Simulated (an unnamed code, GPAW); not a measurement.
**Accuracy in the optics of IrSI (model structure)**

Settings are changed, step by step, from a base run on IrSI (model structure). The cell was made here by substitution or stacking, whether or not such a phase is known. The cell is first relaxed with the unnamed code.

Main program and level: GPAW 26.7.0; DFT, RPBE, plane-wave PAW (GPAW data sets), scalar-relativistic, RPA, optical limit.

## Step 1: Set-up

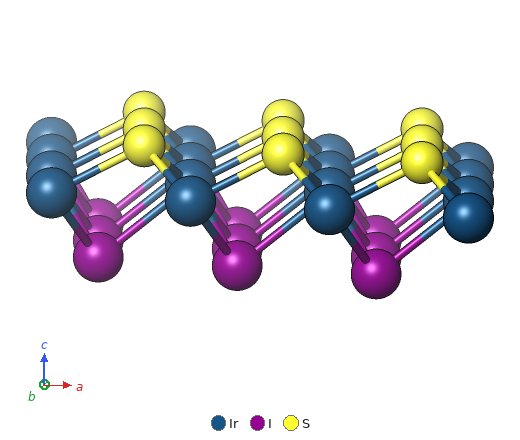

Start, viewed nearly edge on; iridium blue, iodine purple, sulfur yellow. 3×3×1 cells are drawn. Some periodic images of atoms are drawn too.

The cell holds 3 atoms: 1 Ir, 1 I and 1 S. Its edges and angles: a = 3.680 Å, b = 3.680 Å, c = 29.319 Å, α = 90.0°, β = 90.0°, γ = 120.0°. All Co replaced by Ir in a single layer of CoSI. Vacuum lies along c. The height across the vacuum is the one that the program set for its solve, not the one typed.

## Step 2: Relaxation

The structure was built or cut out here, so it is relaxed before any spectrum is computed.

This step: DFT, RPBE, plane-wave PAW, default files, scalar-relativistic, relaxation (unnamed code).

input.yaml

```yaml
crystal:
  lattice:
    - [3.67985671, 0.0, 0.0]
    - [-1.841804, 3.18576576, 0.0]
    - [0.0, 0.0, 18.66226539]
  atoms:
    - { symbol: Ir, position: [0.0, 0.0, 0.51584823] }
    - { symbol: I, position: [0.33589816, 0.66410184, 0.42607001] }
    - { symbol: S, position: [0.66656581, 0.33343419, 0.57392999] }
  periodic: [true, true, false]
kpoints:
  mp_grid: { grid: [7, 7, 1] }
scf:
  occupations: { method: fermi_dirac, width: 0.05 }
hamiltonian:
  xc: rpbe
output:
  forces: true
  stress: true
relax:
  f_tol: 0.02
  max_steps: 50
  cell: {}
```

Launch:

```sh
$ dft run input.yaml --threads 1 --pin off --max-ram 4096MiB --backend cpu --events-out ev --progress --plain --runs-dir out
```

Numbers of over 12 decimals in the logs are rounded to 6 here.

The log of the run:

```text
[...]
F+E_penalty+E_count = -20376.48096463 eV   max|allowed force component| = 8.266e-4 eV/Å   (the final SCF, on the basis selected at the relaxed cell)
  cell:  # Å, volume = 343.2795 Å³
    - [3.676947, 0.001054, 0]
    - [-1.839435, 3.183774, 0]
    - [0, 0, 29.318804]
  atoms:
    - { symbol: Ir, position: [0.00082451, -0.00082451, 0.329076] }
    - { symbol: I, position: [0.334141, 0.665859, 0.268180] }
    - { symbol: S, position: [0.667499, 0.332501, 0.367625] }
[key lines of the parts left out:]
SCF converged after 7 iterations
Free energy (F): -20376.480965 eV
Fermi energy:    -4.481764 eV
P = ½ c Tr σ = 0.0013 N/m
```

Elapsed: 70 s, on 1 thread of Arm Neoverse V2, shared host; peak memory 0.51 GiB.

With the open boundary the program solves in a cell lengthened to 29.3 Å along the normal; volumes below are of that cell.

Relaxation path:

```tsv
step	energy less that of the first step (eV)	largest force component (eV/Å)	volume (Å³)
1	0.0000	0.8827	343.71
2	-0.0069	0.9329	343.35
3	-0.0521	0.0390	345.27
4	-0.0526	0.0263	344.21
5	-0.0527	0.0211	343.95
6	-0.0528	0.0007	343.28
7*	-0.0527	0.0008	343.28
```

Relaxation steps marked * repeat the geometry before them on a plane-wave basis chosen anew for their cell, so energy and pressure can jump there.

Forces are held to the 2 operations that the run works with; a distortion that breaks them can't arise in this run.

```tsv
cell as run	before	after	change
a (Å)	3.680	3.677	-0.1 %
b (Å)	3.680	3.677	-0.1 %
γ (°)	120.03	120.00	-0.0 %
```

The atoms that moved most (Å, along periodic axes as changes of fractional coordinates times the final cell, across vacuum about the mean position):

```tsv
atom	dx	dy	dz	length
I2	-0.010	0.006	-0.089	0.089
S3	0.005	-0.003	0.068	0.068
Ir1	0.005	-0.003	0.021	0.022
```

The relaxed structure:

```
Ir I S
1.0
     3.67695    0.00105    0.00000
    -1.83944    3.18377    0.00000
     0.00000    0.00000   29.31880
Ir I S
1 1 1
Direct
  0.00082 0.99918 0.32908
  0.33414 0.66586 0.26818
  0.66750 0.33250 0.36763
```

The relaxation ends with a largest force component of 8.3e-4 eV/Å.

## Step 3: Ground state

First the ground state: is it a metal or has it a gap?

This step: DFT, RPBE, plane-wave PAW (GPAW data sets), scalar-relativistic, ground state (GPAW 26.7.0).

The cell differs from the one that the last finished run ended in (c 29.319 → 18.662 Å).

gs.py

```python
from ase import Atoms
from ase.dft.bandgap import bandgap
from gpaw import GPAW, PW, FermiDirac

atoms = Atoms(['Ir', 'I', 'S'],
              cell=[[3.67694714, 0.00105400, 0.00000000],
                    [-1.83943525, 3.18377438, 0.00000000],
                    [0.00000000, 0.00000000, 18.66226539]],
              scaled_positions=[[0.00082451, 0.99917549, 0.51755302],
                                [0.33414068, 0.66585932, 0.42188470],
                                [0.66749878, 0.33250122, 0.57811530]],
              pbc=[True, True, False])
atoms.calc = GPAW(mode=PW(500), xc='RPBE', kpts={'size': (7, 7, 1), 'gamma': True},
                  occupations=FermiDirac(0.05), maxiter=150, txt='gs.txt')
print('energy (eV)', atoms.get_potential_energy())
print('Fermi level (eV)', atoms.calc.get_fermi_level())
print('valence electrons', atoms.calc.get_number_of_electrons())
print('gap (eV)', bandgap(atoms.calc, output=None)[0])
print('direct gap (eV)', bandgap(atoms.calc, direct=True, output=None)[0])
atoms.calc.write('gs.gpw')
```

Launch:

```sh
$ OMP_NUM_THREADS=1 python gs.py
```

The log of the run:

```text
__  _  _
 | _ |_)|_||  |
 |__||  | ||/\| - 26.7.0

Versions:
  Python: 3.12.14
  ASE:    3.29.0
  Numpy:  2.5.5
  Scipy:  1.18.1
  Libxc:  7.0.0

Input parameters:
  mode=PW(ecut=500.0),
  kpts=MonkhorstPack(size=(7, 7, 1), gamma=True),
  maxiter=150,
  occupations=Occupations(name='fermi-dirac', width=0.05, fixmagmom=False),
  xc=XC(name='RPBE')

Diagonalizing LCAO Hamiltonian
Converting LCAO to pw mode

[...]
|         18 |         3.763 |     0.000 |
|         19 |         4.180 |     0.000 |

Gap: 0.769 eV
Transition (v -> c):
  (s=0, k=6, n=13, [0.14, -0.14, 0.00]) -> (s=0, k=16, n=14, [0.29, 0.29, 0.00])
Direct/indirect transitions are different
Direct gap: 1.326 eV
Transition at: (s=0, k=16, n=13, [0.29, 0.29, 0.00])
vacuum-level: 3.842  # V

--- standard output ---
energy (eV) -13.926025
Fermi level (eV) -0.631763
valence electrons 28.0
gap (eV) 0.768638
direct gap (eV) 1.326005
[key lines of the parts left out:]
Converged in 14 steps
Free energy:     -13.926080
dipole moment: (-21.330917, 12.307037, -0.140569)  # |e|*Ang
```

Read-outs, printed or worked out from the files:

* energy: -13.93 eV
* Fermi energy: -0.6318 eV
* gap on the k-mesh: 0.7686 eV
* direct gap on the mesh: 1.326 eV
* electrons: 28

There is a gap, 0.77 eV on this mesh (points off the mesh can give less), so no carriers' term is needed.

## Step 4: Bands for the response

The response needs many more empty bands than the density does.

This step: DFT, RPBE, plane-wave PAW (GPAW data sets), scalar-relativistic, bands at fixed density (GPAW 26.7.0).

nscf.py

```python
from ase.dft.bandgap import bandgap
from gpaw import GPAW, FermiDirac

calc = GPAW('gs.gpw').fixed_density(kpts={'size': (18, 18, 1), 'gamma': True}, nbands=39, convergence={'bands': 33},
                                    occupations=FermiDirac(0.001), txt='nscf.txt')
print('gap (eV)', bandgap(calc, output=None)[0])
print('direct gap (eV)', bandgap(calc, direct=True, output=None)[0])
calc.write('full.gpw', mode='all')
```

Launch:

```sh
$ OMP_NUM_THREADS=1 python nscf.py
```

The log of the run:

```text
Diagonalizing LCAO Hamiltonian
Converting LCAO to pw mode
convergence criteria:
- Maximum integral of absolute [eigenst]ate change: 4e-08 eV^2 / valence electron
maximum number of iterations: 150

SCF iterations
|iter     |      energy | eigst |  dens |
|iter:   1||             | +2.92 |       |
|iter:   2||             | +1.55 |       |
|iter:   3||             | +0.52 |       |
[...]
|iter:  14||             | -6.55 |       |
|iter:  15||             | -7.06 |       |
|iter:  16||             | -7.46c|       |
SCF steps: 16
  __  _  _
 | _ |_)|_||  |
 |__||  | ||/\| - 26.7.0

Versions:
  Python: 3.12.14
  ASE:    3.29.0
  Numpy:  2.5.5
  Scipy:  1.18.1
  Libxc:  7.0.0

Input parameters:
  mode=PW(ecut=500.0),
  convergence={'bands': 33},
  gpts=array([20, 20, 98]),
  kpts=MonkhorstPack(size=(18, 18, 1), gamma=True),
  maxiter=150,
  nbands=39,
  occupations=Occupations(name='fermi-dirac', width=0.001, fixmagmom=False),
  parallel={},
  xc=XC(name='RPBE')

--- standard output ---
gap (eV) 0.649091
direct gap (eV) 1.261008
```

This step gave:

| Item | Value |
| --- | --- |
| gap on the k-mesh | 0.6491 eV |
| direct gap on the mesh | 1.261 eV |

## Step 5: Dielectric function, RPA

Local fields let the induced charge screen the field inside the cell, which as a rule lowers ε, most along directions where the density is uneven.

This step: DFT, RPBE, plane-wave PAW (GPAW data sets), scalar-relativistic, RPA, optical limit (GPAW 26.7.0).

df.py

```python
from gpaw.response.df import DielectricFunction

df = DielectricFunction('full.gpw', frequencies={'type': 'nonlinear', 'domega0': 0.03, 'omega2': 8},
                        ecut=50,
                        eta=0.1,
                        nbands=33,
                        truncation='2D',
                        txt='df.txt')
for direction in ['x', 'y', 'z']:
    df.get_polarizability(xc='RPA', direction=direction, filename=f'df_{direction}.csv')
```

Launch:

```sh
$ OMP_NUM_THREADS=1 python df.py
```

The log of the run:

```text
Using integrator: PointIntegrator
NonLinearFrequencyDescriptor(from 0.000 to 62.602 eV, 493 points)
Nonperiodic BCs:  [False False  True]
Using integrator: PointIntegrator
NonLinearFrequencyDescriptor(from 0.000 to 62.602 eV, 493 points)
Nonperiodic BCs:  [False False  True]

Calculating chi0 body with:
    Ground state adapter containing:
    Number of spins: 1
    Number of kpoints: 324
    Number of irreducible kpoints: 164
    Number of completely occupied states: 14
    Number of partially occupied states: 14

    Linear response parametrization:
    q_c: [0.0, 0.0, 0.0]
[...]
Calculating chi0 optical extensions with:
    Ground state adapter containing:
    Number of spins: 1
    Number of kpoints: 324
    Number of irreducible kpoints: 164
    Number of completely occupied states: 14
    Number of partially occupied states: 14

    Linear response parametrization:
    Number of frequency points: 493
    Planewave cutoff: 50.0
    Number of bands: 33
    Number of planewaves: 177
    Broadening (eta): 0.1
Integrating chi0 head and wings.

Symmetries of q_c:
    Direct symmetries (Uq -> q): 1
    Indirect symmetries (TUq -> q): 1
In total 2 allowed symmetries.

164 groups of equivalent kpoints. 49.382716% reduction.

Integral kind: spectral function wings
```

This step gave:

```
static polarisability along x : 6.843 Å
```

The absorbance of the free sheet, E ∥ x or y has structure finer than the step of the table below, so its rows give means over 0.5 eV, whole bins alone (the curve runs from 0 to 9.82 eV). Peaks (eV: height): 1.56: 9.30, 2.28: 10.5, 2.78: 11.3, 4.56: 11.8, 5.42: 11.0, 6.44: 12.4, 7.21: 11.6.

Sum at mesh points, not converged in k; values under the direct gap are tails of Lorentzian lines. Table of absorbance of the free sheet, E ∥ x or y by photon energy; means over each step:

```tsv
photon energy (eV)	absorbance of the free sheet, E ∥ x or y (%)
0.5	0.0627
1.0	0.617
1.5	6.50
2.0	9.11
2.5	9.41
3.0	8.21
3.5	4.57
4.0	7.41
4.5	10.8
5.0	9.15
5.5	10.4
6.0	9.14
6.5	11.6
7.0	10.0
7.5	8.81
8.0	7.84
8.5	8.28
9.0	8.88
9.5	9.28
```

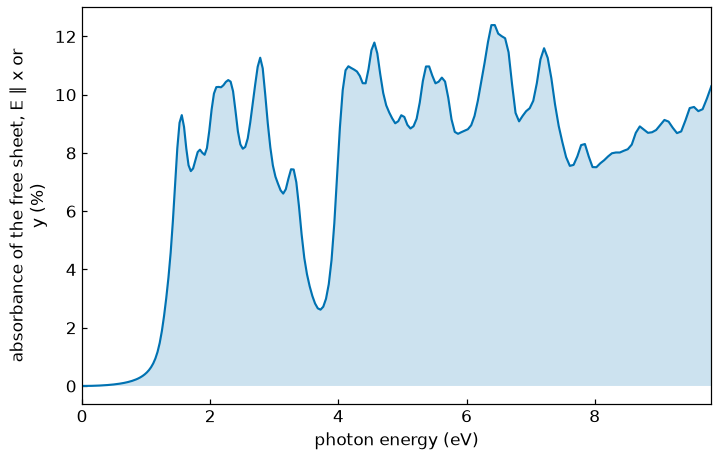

Absorbance of the free sheet, E ∥ x or y, plotted against photon energy.

## Step 6: Scissors of 1 eV

The gap is opened by hand; the transitions move up and the static response falls.

Changes to df.py since step 5:

```diff
@@ -7,4 +7,5 @@
                         truncation='2D',
+                        eshift=1,
                         txt='df.txt')
-for direction in ['x', 'y', 'z']:
+for direction in ['x']:
     df.get_polarizability(xc='RPA', direction=direction, filename=f'df_{direction}.csv')
```

Launch:

```sh
$ OMP_NUM_THREADS=1 python df.py
```

The log of the run:

```text
Using integrator: PointIntegrator
NonLinearFrequencyDescriptor(from 0.000 to 62.602 eV, 493 points)
Nonperiodic BCs:  [False False  True]
Using integrator: PointIntegrator
NonLinearFrequencyDescriptor(from 0.000 to 62.602 eV, 493 points)
Nonperiodic BCs:  [False False  True]

Calculating chi0 body with:
    Ground state adapter containing:
    Number of spins: 1
    Number of kpoints: 324
    Number of irreducible kpoints: 164
    Number of completely occupied states: 14
    Number of partially occupied states: 14

    Linear response parametrization:
    q_c: [0.0, 0.0, 0.0]
[...]
Calculating chi0 optical extensions with:
    Ground state adapter containing:
    Number of spins: 1
    Number of kpoints: 324
    Number of irreducible kpoints: 164
    Number of completely occupied states: 14
    Number of partially occupied states: 14

    Linear response parametrization:
    Number of frequency points: 493
    Planewave cutoff: 50.0
    Number of bands: 33
    Number of planewaves: 177
    Broadening (eta): 0.1
Integrating chi0 head and wings.

Symmetries of q_c:
    Direct symmetries (Uq -> q): 1
    Indirect symmetries (TUq -> q): 1
In total 2 allowed symmetries.

164 groups of equivalent kpoints. 49.382716% reduction.

Integral kind: spectral function wings
```

Numbers from this step:

| Item | Value |
| --- | --- |
| static polarisability along x | 5.001 Å |
| strongest absorbance peak | 3.774 eV |
| peak absorbance | 14.69 % |

The absorbance of the free sheet has structure finer than the step of the table below, so its rows give means over 0.5 eV, whole bins alone (the curve runs from 0 to 9.82 eV). Peaks (eV: height): base run 1.56: 9.30, 2.28: 10.5, 2.78: 11.3, 4.56: 11.8, 5.42: 11.0, 6.44: 12.4, 7.21: 11.6; scissors of 1 eV 2.55: 14.5, 3.26: 14.5, 3.76: 14.7, 5.56: 14.0, 6.39: 12.9, 7.44: 14.1, 8.21: 13.0.

The runs together. Table of absorbance of the free sheet by photon energy; means over each step:

```tsv
photon energy (eV)	base run (%)	scissors of 1 eV (%)
0.5	0.0627	0.0148
1.0	0.617	0.0682
1.5	6.50	0.233
2.0	9.11	1.23
2.5	9.41	10.3
3.0	8.21	13.1
3.5	4.57	12.8
4.0	7.41	10.7
4.5	10.8	5.87
5.0	9.15	9.10
5.5	10.4	12.9
6.0	9.14	10.9
6.5	11.6	12.2
7.0	10.0	10.6
7.5	8.81	13.2
8.0	7.84	11.4
8.5	8.28	9.92
9.0	8.88	8.78
9.5	9.28	9.22
```

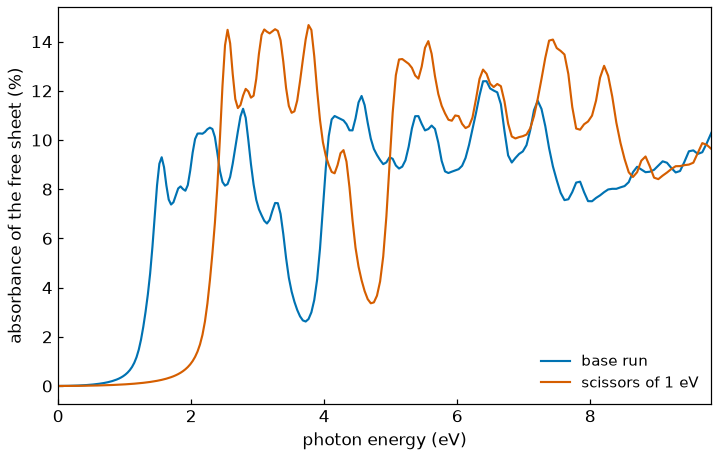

Absorbance of the free sheet, plotted against photon energy.

The static polarisability goes from 6.84 to 5.00 Å.

## Step 7: Fewer bands

Transitions reach only as high as the empty bands summed, and the bands left out also lower the static response.

Changes to df.py since step 6:

```diff
@@ -5,5 +5,4 @@
                         eta=0.1,
-                        nbands=33,
+                        nbands=20,
                         truncation='2D',
-                        eshift=1,
                         txt='df.txt')
```

Launch:

```sh
$ OMP_NUM_THREADS=1 python df.py
```

The log of the run:

```text
Using integrator: PointIntegrator
NonLinearFrequencyDescriptor(from 0.000 to 57.067 eV, 482 points)
Nonperiodic BCs:  [False False  True]
Using integrator: PointIntegrator
NonLinearFrequencyDescriptor(from 0.000 to 57.067 eV, 482 points)
Nonperiodic BCs:  [False False  True]

Calculating chi0 body with:
    Ground state adapter containing:
    Number of spins: 1
    Number of kpoints: 324
    Number of irreducible kpoints: 164
    Number of completely occupied states: 14
    Number of partially occupied states: 14

    Linear response parametrization:
    q_c: [0.0, 0.0, 0.0]
[...]
Calculating chi0 optical extensions with:
    Ground state adapter containing:
    Number of spins: 1
    Number of kpoints: 324
    Number of irreducible kpoints: 164
    Number of completely occupied states: 14
    Number of partially occupied states: 14

    Linear response parametrization:
    Number of frequency points: 482
    Planewave cutoff: 50.0
    Number of bands: 20
    Number of planewaves: 177
    Broadening (eta): 0.1
Integrating chi0 head and wings.

Symmetries of q_c:
    Direct symmetries (Uq -> q): 1
    Indirect symmetries (TUq -> q): 1
In total 2 allowed symmetries.

164 groups of equivalent kpoints. 49.382716% reduction.

Integral kind: spectral function wings
```

Numbers from this step:

| Property | Result |
| --- | --- |
| static polarisability along x | 6.452 Å |

(Continued in part 2 of 2.)

[Machine, clock and banner lines and Python warnings are left out of the logs.]

[Logs are printed without paths, hosts, clocks, repeated set-up lines and the standing remarks that a program may print on its own settings, such as how far it seeks lower states.]

[Hosts, paths, dates, database ids (printed as entryN), source tags and the programs' standing remarks are cut or masked in the printed files.]
